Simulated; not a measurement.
# Zone-centre vibrations of MgS

Niningerite (MgS, space group Fm3̄m, No. 225), with a = 5.155 Å. The modes were computed with PBE+D3(BJ) by linear response (a plane-wave cutoff of 420 eV and 8 × 8 × 8 k-points), at the computed lattice constants. Each line is drawn with a width of 6 cm⁻¹, chosen for the plot; the lines are those of transverse modes, and the longitudinal ones of polar modes lie higher.

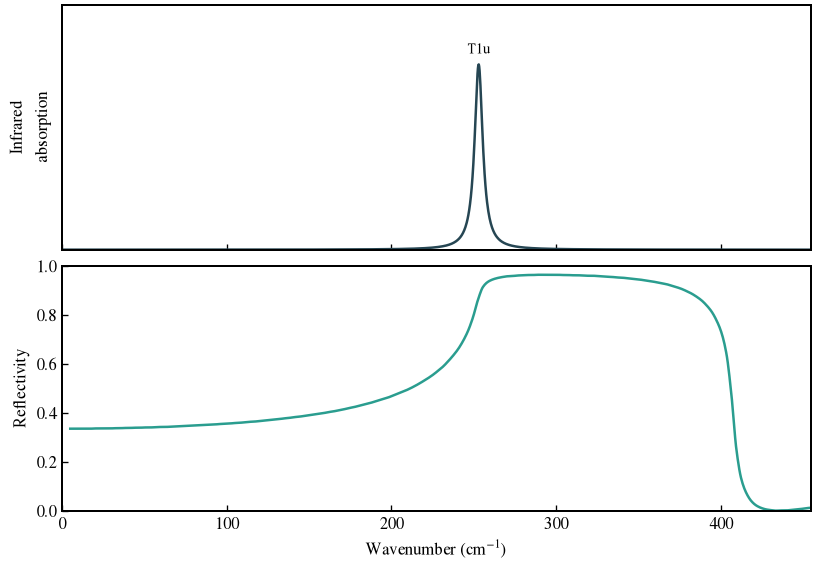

With two atoms in the primitive cell there are 3 optical modes. The two transverse ones lie at 253.0 cm⁻¹; the longitudinal one is lifted by its electric field. The vibrations raise the dielectric constant from 5.42 (electrons alone) to 14.04. By the Lyddane–Sachs–Teller relation the longitudinal partner of the single infrared mode then lies at 407 cm⁻¹. More than 80 % of the light is reflected from about 250 to 395 cm⁻¹: the reststrahlen band. The reflectivity treats each mode as an oscillator whose damping is assumed to be 2 % of its frequency.

Run time: 8.6 s on 4 threads of Intel Xeon at 2.70GHz, shared host (DFPT phonons, PBE+D3(BJ), MgS, 2 atoms, k-mesh 8×8×8, cutoff 420 eV).
